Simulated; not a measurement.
TiSi₂: geometry relaxation (part 1 of 2)

TiSi₂ (6 atoms in the cell), computed with DFT r2SCAN, scalar-relativistic, plane waves, PAW, no spin polarisation.

The structure was made by swapping elements on the sites of another compound; it need not be a known phase. It belongs to a series of runs on one base structure; here: Ge -> Si on all its sites, cell and atoms relaxed. Figures and captions count atoms from 1; the log counts them from 0 in places.

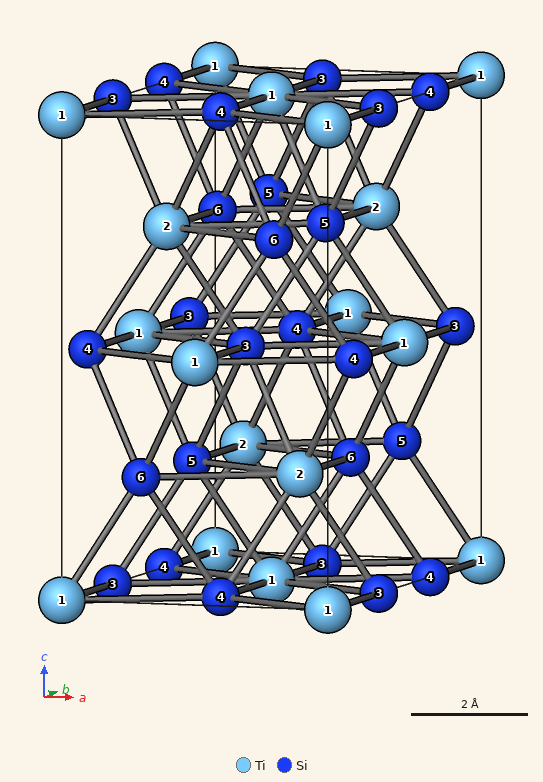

The structure as given in the input (ball-and-stick view of the cell 4 times as large as that of the calculation, set on its symmetry axes, seen slightly off an axis; atoms are numbered from 1 in the order of the input). An atom can appear more than once, as a periodic image.

**Key numbers**

| quantity | value |
| --- | --- |
| outcome | converged |
| space group (tolerance 0.01 Å) | Fddd (70) |
| electrons treated | 40 |
| free energy | −7568.1862 eV |
| Fermi energy | 12.688 eV |
| gap on the k-point mesh | none (metallic) |
| pressure | 0.00 GPa |
| final volume | 83.80 Å³ |
| largest force (length of the vector) at the end | under 0.001 eV/Å |
| final cell | a = 5.922 Å, b = 4.760 Å, c = 4.883 Å, α = 75.77°, β = 51.17°, γ = 53.06° |
| hardware | 2 threads of Intel Xeon @ 2.50GHz (Skylake/Cascade Lake), 189 GiB of memory available, shared host |
| wall time | 5.5 min (CPU time 11 min) |
| peak memory | 0.97 GiB |

**Input file**
```yaml
crystal:
  lattice:
    - [0.0, 4.2433377639, 4.1779209226]
    - [2.4396053985, 0.0, 4.1779209226]
    - [2.4396053985, 4.2433377639, 0.0]
  atoms:
    - { symbol: Ti, position: [0.0, 0.0, 0.0] }
    - { symbol: Ti, position: [0.25, 0.25, 0.25] }
    - { symbol: Si, position: [0.6678956265, 0.6678956265, 0.3321043735] }
    - { symbol: Si, position: [0.3321043735, 0.3321043735, 0.6678956265] }
    - { symbol: Si, position: [0.5821043735, 0.5821043735, 0.9178956265] }
    - { symbol: Si, position: [0.9178956265, 0.9178956265, 0.5821043735] }
basis:
  ecutwfc: 500
kpoints:
  mp_grid: { grid: [10, 10, 10] }
hamiltonian:
  xc: r2scan
scf:
  occupations: { method: gaussian, width: 0.1 }
output:
  forces: true
  stress: true
  eigenvalues: true
relax:
  adjacent_minimum: "off"
  f_tol: 0.01
  max_steps: 60
  cell: { stress_tol: 0.1 }
```

Launch command:
```bash
dft run input.yaml --threads 2 --pin off --max-ram 5120MiB --backend cpu --events-out ev --progress --plain --runs-dir out
```

**Log**
```
Engine: dft, x86_64-unknown-linux-gnu
Pseudopotentials: kind: paw
Pseudopotential: Ti, paw, valence charge 12, recommended cutoff 500 eV (meta_gga), Ti.paw
Pseudopotential: Si, paw, valence charge 4, recommended cutoff 500 eV (meta_gga), Si.paw
Functional definition: r2SCAN
  parameter k0 = 0.174
  parameter k1 = 0.065
  parameter a1 = 4.9479
  exchange = r2scan_x(k0 = k0, k1 = k1, a1 = a1)
  correlation = r2scan_c
Crystal: 6 atoms, lattice volume = 86.500 Å³
Basis set: ecut = 500 eV, 2185 PW (Γ), exchange–correlation on 180×144×144 points (64 copies of the dense FFT grid, shifted against one another)
Bands: 26, of which v1, the nominal top of the filled ones, is band 20 counted from 1 (19 counted from 0)
Symmetry: 8 space group operations
Space group: Fddd (ITA 70), of the structure as read, at distance tolerance 4.4e-5 Å
k-points: 171 of 1000
Non-local potential: Ti, projectors of the file, l = 0: 3, l = 1: 2, l = 2: 3, l = 3: 1
Non-local potential: Si, projectors of the file, l = 0: 2, l = 1: 2, l = 2: 2
PAW form: soft (Blöchl's): semilocal exchange-correlation on the pseudo side does not see the compensation charge
PAW frozen core: Ti, regenerated for the run's functional (the file was generated under x = pbe(κ = 0.804, μ = 0.2195149727645171), c = pbe(β = 0.06672455060314922))
PAW frozen core: Si, regenerated for the run's functional (the file was generated under x = pbe(κ = 0.804, μ = 0.2195149727645171), c = pbe(β = 0.06672455060314922))
PAW one-centre angular grid: Ti, 590 points (default); XC on 160 Gauss nodes
PAW one-centre angular grid: Si, 302 points (default); XC on 160 Gauss nodes
Initial density: superposition of atomic densities (neutral atoms: chi_scale 0, normalization atom), corrected by the library's trained network
Initial wavefunctions: pseudopotential atomic-orbital guess
Functional: x = r2scan, c = r2scan; τ floored in thin density (d = 2e-4 eV/Å³)
SCF iter   1: F=—  HF=-7568.000914 eV  |F-HF|=—  |Δ(HF+E_count)|=         —  Δρ=9.52e-3  dr2=6.89e-2  dr2_τ=4.50e-2  ethr=1.77e-3  ⟨swp⟩=6.1  Hψ=22187  notcnv=0
preconditioner: auto → Kerker (q_TF=auto, 2.399 Å⁻¹)  [metal: Δε(μ)=0.004 eV  Ē_g=6.775 eV  σ=0.100 eV  W_gap=0.02  n_scr=16 (ndim 8)  ℏωp=19.6 eV  f_vac=0.000  D(μ)=1.84/eV (n_scr^D=12)]
SCF iter   2: F=—  HF=-7568.110924 eV  |F-HF|=—  |Δ(HF+E_count)|=   1.10e-1  Δρ=3.91e-3  dr2=1.24e-2  dr2_τ=1.13e-3  ethr=1.72e-4  ⟨swp⟩=2.0  Hψ=9693  notcnv=0  defer=240
SCF iter   3: F=—  HF=-7568.111876 eV  |F-HF|=—  |Δ(HF+E_count)|=   9.52e-4  Δρ=2.40e-3  dr2=4.48e-3  dr2_τ=7.93e-5  ethr=3.10e-5  ⟨swp⟩=1.0  Hψ=4206  notcnv=0  defer=240
SCF iter   4: F=—  HF=-7568.112024 eV  |F-HF|=—  |Δ(HF+E_count)|=   1.48e-4  Δρ=1.05e-3  dr2=8.30e-4  dr2_τ=1.95e-5  ethr=1.12e-5  ⟨swp⟩=2.0  Hψ=6270  notcnv=0  defer=240
SCF iter   5: F=—  HF=-7568.112060 eV  |F-HF|=—  |Δ(HF+E_count)|=   3.62e-5  Δρ=2.13e-4  dr2=4.24e-5  dr2_τ=1.02e-6  ethr=2.08e-6  ⟨swp⟩=2.8  Hψ=7368  notcnv=0  defer=240
SCF iter   6: F=—  HF=-7568.112060 eV  |F-HF|=—  |Δ(HF+E_count)|=   8.10e-7  Δρ=2.99e-5  dr2=1.19e-6  dr2_τ=1.13e-8  ethr=1.06e-7  ⟨swp⟩=2.7  Hψ=7181  notcnv=0  defer=240
SCF iter   7: F=-7568.112059 eV  HF=-7568.112060 eV  |F-HF|=2.70e-8  |Δ(HF+E_count)|=   9.80e-9  Δρ=5.67e-6  dr2=3.77e-8  dr2_τ=1.86e-9  ethr=2.50e-10  ⟨swp⟩=8.1  Hψ=20849  notcnv=0
SCF 1 converged in 7 iterations: F = -7568.112059 eV  dr2 = 3.77e-8
  greatest PAW one-centre occupation: 1.001 electrons in one spin orbital (limit 2), on the Ti atom at site 1 (counted from 0), in its partial waves of l = 1
relax step   1: F+E_penalty+E_count = -7568.11205950 eV  Δ(F+E_penalty+E_count) = +0.000e0 eV  max|allowed force component| = 2.271e-1 eV/Å  Δτ_max = 0.0000 Å  P = -3.840 GPa  Ω = 86.500 Å³  (7 SCF iters, dr2 threshold 1.00e-7 eV, accepted)
Crystal: 6 atoms, lattice volume = 82.969 Å³
Basis set: ecut = 500 eV, 2117 PW (Γ), exchange–correlation on 180×144×144 points (64 copies of the dense FFT grid, shifted against one another)
Initial density: handed on by an earlier stage of this run
Initial wavefunctions: those handed on with the density
iter 1 solved again at ethr=5.26e-5 eV; its pass at ethr=3.10e-3 eV (dr2=2.10e-2 eV) is discarded
SCF iter   1: F=—  HF=-7568.106835 eV  |F-HF|=—  |Δ(HF+E_count)|=         —  Δρ=4.88e-3  dr2=2.13e-2  dr2_τ=4.49e-2  ethr=5.26e-5  ⟨swp⟩=1.0  Hψ=23922  notcnv=0
preconditioner: auto → Kerker (q_TF=auto, 2.416 Å⁻¹)  [metal: Δε(μ)=0.011 eV  Ē_g=6.878 eV  σ=0.100 eV  W_gap=0.06  n_scr=16 (ndim 8)  ℏωp=20.0 eV  f_vac=0.000  D(μ)=2.00/eV (n_scr^D=12)]
SCF iter   2: F=—  HF=-7568.172297 eV  |F-HF|=—  |Δ(HF+E_count)|=   6.55e-2  Δρ=2.55e-3  dr2=5.93e-3  dr2_τ=1.44e-4  ethr=5.26e-5  ⟨swp⟩=2.0  Hψ=8626  notcnv=0
SCF iter   3: F=—  HF=-7568.171714 eV  |F-HF|=—  |Δ(HF+E_count)|=   5.82e-4  Δρ=1.35e-3  dr2=2.00e-3  dr2_τ=1.44e-4  ethr=1.48e-5  ⟨swp⟩=2.8  Hψ=7403  notcnv=0
SCF iter   4: F=—  HF=-7568.171462 eV  |F-HF|=—  |Δ(HF+E_count)|=   2.52e-4  Δρ=3.27e-4  dr2=9.61e-5  dr2_τ=6.77e-6  ethr=5.01e-6  ⟨swp⟩=2.3  Hψ=5785  notcnv=0
SCF iter   5: F=—  HF=-7568.171473 eV  |F-HF|=—  |Δ(HF+E_count)|=   1.08e-5  Δρ=1.01e-4  dr2=8.07e-6  dr2_τ=5.47e-7  ethr=2.40e-7  ⟨swp⟩=2.4  Hψ=6336  notcnv=0
SCF iter   6: F=-7568.171475 eV  HF=-7568.171475 eV  |F-HF|=5.06e-8  |Δ(HF+E_count)|=   2.22e-6  Δρ=2.11e-5  dr2=3.00e-7  dr2_τ=1.23e-8  ethr=1.50e-9  ⟨swp⟩=4.1  Hψ=19701  notcnv=0
SCF 2 converged in 6 iterations: F = -7568.171475 eV  dr2 = 3.00e-7
  greatest PAW one-centre occupation: 1.002 electrons in one spin orbital (limit 2), on the Ti atom at site 1 (counted from 0), in its partial waves of l = 1
relax step   2: F+E_penalty+E_count = -7568.17147498 eV  Δ(F+E_penalty+E_count) = -5.942e-2 eV  max|allowed force component| = 1.546e-1 eV/Å  Δτ_max = 0.0220 Å  P = +1.200 GPa  Ω = 82.969 Å³  energy of the carried Pulay correction = +8.434e-4 eV  (6 SCF iters, dr2 threshold 6.00e-7 eV, accepted)
Crystal: 6 atoms, lattice volume = 83.590 Å³
Basis set: ecut = 500 eV, 2121 PW (Γ), exchange–correlation on 180×144×144 points (64 copies of the dense FFT grid, shifted against one another)
iter 1 solved again at ethr=8.76e-6 eV; its pass at ethr=3.10e-3 eV (dr2=3.51e-3 eV) is discarded
SCF iter   1: F=—  HF=-7568.182379 eV  |F-HF|=—  |Δ(HF+E_count)|=         —  Δρ=1.79e-3  dr2=3.43e-3  dr2_τ=3.37e-3  ethr=8.76e-6  ⟨swp⟩=1.7  Hψ=22620  notcnv=0
preconditioner: auto → Kerker (q_TF=auto, 2.413 Å⁻¹)  [metal: Δε(μ)=0.010 eV  Ē_g=6.859 eV  σ=0.100 eV  W_gap=0.06  n_scr=16 (ndim 8)  ℏωp=19.9 eV  f_vac=0.000  D(μ)=1.97/eV (n_scr^D=12)]
SCF iter   2: F=—  HF=-7568.185085 eV  |F-HF|=—  |Δ(HF+E_count)|=   2.71e-3  Δρ=8.21e-4  dr2=5.16e-4  dr2_τ=3.41e-5  ethr=8.58e-6  ⟨swp⟩=2.7  Hψ=7260  notcnv=0
SCF iter   3: F=—  HF=-7568.185051 eV  |F-HF|=—  |Δ(HF+E_count)|=   3.46e-5  Δρ=4.17e-4  dr2=1.82e-4  dr2_τ=7.07e-6  ethr=1.29e-6  ⟨swp⟩=2.7  Hψ=6853  notcnv=0
SCF iter   4: F=—  HF=-7568.185035 eV  |F-HF|=—  |Δ(HF+E_count)|=   1.54e-5  Δρ=9.11e-5  dr2=6.15e-6  dr2_τ=3.08e-7  ethr=4.55e-7  ⟨swp⟩=2.5  Hψ=5893  notcnv=0
SCF iter   5: F=-7568.185036 eV  HF=-7568.185036 eV  |F-HF|=6.50e-8  |Δ(HF+E_count)|=   8.99e-7  Δρ=2.00e-5  dr2=1.45e-7  dr2_τ=1.49e-8  ethr=1.50e-9  ⟨swp⟩=3.9  Hψ=19588  notcnv=0
SCF 3 converged in 5 iterations: F = -7568.185036 eV  dr2 = 1.45e-7
relax step   3: F+E_penalty+E_count = -7568.18503635 eV  Δ(F+E_penalty+E_count) = -1.356e-2 eV  max|allowed force component| = 5.514e-2 eV/Å  Δτ_max = 0.0124 Å  P = +0.354 GPa  Ω = 83.590 Å³  energy of the carried Pulay correction = +6.925e-4 eV  (5 SCF iters, dr2 threshold 6.00e-7 eV, accepted)
Crystal: 6 atoms, lattice volume = 83.758 Å³
Basis set: ecut = 500 eV, 2129 PW (Γ), exchange–correlation on 180×144×144 points (64 copies of the dense FFT grid, shifted against one another)
iter 1 solved again at ethr=1.88e-6 eV; its pass at ethr=3.10e-3 eV (dr2=7.52e-4 eV) is discarded
SCF iter   1: F=—  HF=-7568.186334 eV  |F-HF|=—  |Δ(HF+E_count)|=         —  Δρ=6.90e-4  dr2=7.53e-4  dr2_τ=3.11e-4  ethr=1.88e-6  ⟨swp⟩=2.9  Hψ=22679  notcnv=0
preconditioner: auto → Kerker (q_TF=auto, 2.412 Å⁻¹)  [metal: Δε(μ)=0.007 eV  Ē_g=6.844 eV  σ=0.100 eV  W_gap=0.04  n_scr=16 (ndim 8)  ℏωp=19.9 eV  f_vac=0.000  D(μ)=2.01/eV (n_scr^D=12)]
SCF iter   2: F=—  HF=-7568.186488 eV  |F-HF|=—  |Δ(HF+E_count)|=   1.54e-4  Δρ=3.46e-4  dr2=1.65e-4  dr2_τ=4.48e-6  ethr=1.88e-6  ⟨swp⟩=2.4  Hψ=5796  notcnv=0
SCF iter   3: F=—  HF=-7568.186454 eV  |F-HF|=—  |Δ(HF+E_count)|=   3.42e-5  Δρ=1.73e-4  dr2=4.70e-5  dr2_τ=2.29e-6  ethr=4.12e-7  ⟨swp⟩=2.7  Hψ=6711  notcnv=0
SCF iter   4: F=—  HF=-7568.186446 eV  |F-HF|=—  |Δ(HF+E_count)|=   7.32e-6  Δρ=3.80e-5  dr2=1.11e-6  dr2_τ=5.61e-8  ethr=1.18e-7  ⟨swp⟩=2.2  Hψ=5986  notcnv=0
SCF iter   5: F=-7568.186447 eV  HF=-7568.186447 eV  |F-HF|=1.59e-8  |Δ(HF+E_count)|=   3.41e-7  Δρ=1.25e-5  dr2=9.65e-8  dr2_τ=4.14e-9  ethr=1.50e-9  ⟨swp⟩=5.9  Hψ=18744  notcnv=0
SCF 4 converged in 5 iterations: F = -7568.186447 eV  dr2 = 9.65e-8
relax step   4: F+E_penalty+E_count = -7568.18644658 eV  Δ(F+E_penalty+E_count) = -1.410e-3 eV  max|allowed force component| = 2.442e-2 eV/Å  Δτ_max = 0.0052 Å  P = +0.100 GPa  Ω = 83.758 Å³  energy of the carried Pulay correction = +6.518e-4 eV  (5 SCF iters, dr2 threshold 6.00e-7 eV, accepted)
Crystal: 6 atoms, lattice volume = 83.817 Å³
iter 1 solved again at ethr=6.44e-7 eV; its pass at ethr=3.10e-3 eV (dr2=2.58e-4 eV) is discarded
SCF iter   1: F=—  HF=-7568.186730 eV  |F-HF|=—  |Δ(HF+E_count)|=         —  Δρ=4.21e-4  dr2=2.54e-4  dr2_τ=7.52e-5  ethr=6.44e-7  ⟨swp⟩=2.5  Hψ=21318  notcnv=0
preconditioner: auto → Kerker (q_TF=auto, 2.412 Å⁻¹)  [metal: Δε(μ)=0.007 eV  Ē_g=6.836 eV  σ=0.100 eV  W_gap=0.04  n_scr=16 (ndim 8)  ℏωp=19.9 eV  f_vac=0.000  D(μ)=2.05/eV (n_scr^D=12)]
SCF iter   2: F=—  HF=-7568.186754 eV  |F-HF|=—  |Δ(HF+E_count)|=   2.46e-5  Δρ=2.22e-4  dr2=5.71e-5  dr2_τ=1.76e-6  ethr=6.36e-7  ⟨swp⟩=2.2  Hψ=5555  notcnv=0
SCF iter   3: F=—  HF=-7568.186744 eV  |F-HF|=—  |Δ(HF+E_count)|=   1.01e-5  Δρ=1.09e-4  dr2=1.73e-5  dr2_τ=7.83e-7  ethr=1.43e-7  ⟨swp⟩=2.7  Hψ=7078  notcnv=0
SCF iter   4: F=-7568.186742 eV  HF=-7568.186742 eV  |F-HF|=1.19e-7  |Δ(HF+E_count)|=   2.71e-6  Δρ=1.92e-5  dr2=2.14e-7  dr2_τ=1.74e-8  ethr=9.82e-10  ⟨swp⟩=4.8  Hψ=20536  notcnv=0
SCF 5 converged in 4 iterations: F = -7568.186742 eV  dr2 = 2.14e-7
relax step   5: F+E_penalty+E_count = -7568.18674170 eV  Δ(F+E_penalty+E_count) = -2.951e-4 eV  max|allowed force component| = 2.305e-4 eV/Å  Δτ_max = 0.0040 Å  P = -0.047 GPa  Ω = 83.817 Å³  energy of the carried Pulay correction = +6.377e-4 eV  (4 SCF iters, dr2 threshold 3.93e-7 eV, accepted)
Crystal: 6 atoms, lattice volume = 83.796 Å³
iter 1 solved again at ethr=1.04e-8 eV; its pass at ethr=3.10e-3 eV (dr2=4.15e-6 eV) is discarded
SCF iter   1: F=—  HF=-7568.186766 eV  |F-HF|=—  |Δ(HF+E_count)|=         —  Δρ=6.94e-5  dr2=4.21e-6  dr2_τ=6.11e-6  ethr=1.04e-8  ⟨swp⟩=2.1  Hψ=22068  notcnv=0
preconditioner: auto → Kerker (q_TF=auto, 2.412 Å⁻¹)  [metal: Δε(μ)=0.005 eV  Ē_g=6.835 eV  σ=0.100 eV  W_gap=0.03  n_scr=16 (ndim 8)  ℏωp=19.9 eV  f_vac=0.000  D(μ)=2.04/eV (n_scr^D=12)]
SCF iter   2: F=—  HF=-7568.186772 eV  |F-HF|=—  |Δ(HF+E_count)|=   5.20e-6  Δρ=3.17e-5  dr2=9.19e-7  dr2_τ=3.39e-8  ethr=1.04e-8  ⟨swp⟩=2.0  Hψ=7072  notcnv=0
SCF iter   3: F=—  HF=-7568.186772 eV  |F-HF|=—  |Δ(HF+E_count)|=   4.81e-8  Δρ=1.62e-5  dr2=2.68e-7  dr2_τ=1.58e-8  ethr=2.30e-9  ⟨swp⟩=2.7  Hψ=6244  notcnv=0
SCF iter   4: F=-7568.186772 eV  HF=-7568.186772 eV  |F-HF|=9.52e-10  |Δ(HF+E_count)|=   2.41e-8  Δρ=4.78e-6  dr2=1.91e-8  dr2_τ=9.11e-10  ethr=1.27e-10  ⟨swp⟩=2.9  Hψ=15389  notcnv=0
SCF 6 converged in 4 iterations: F = -7568.186772 eV  dr2 = 1.91e-8
```
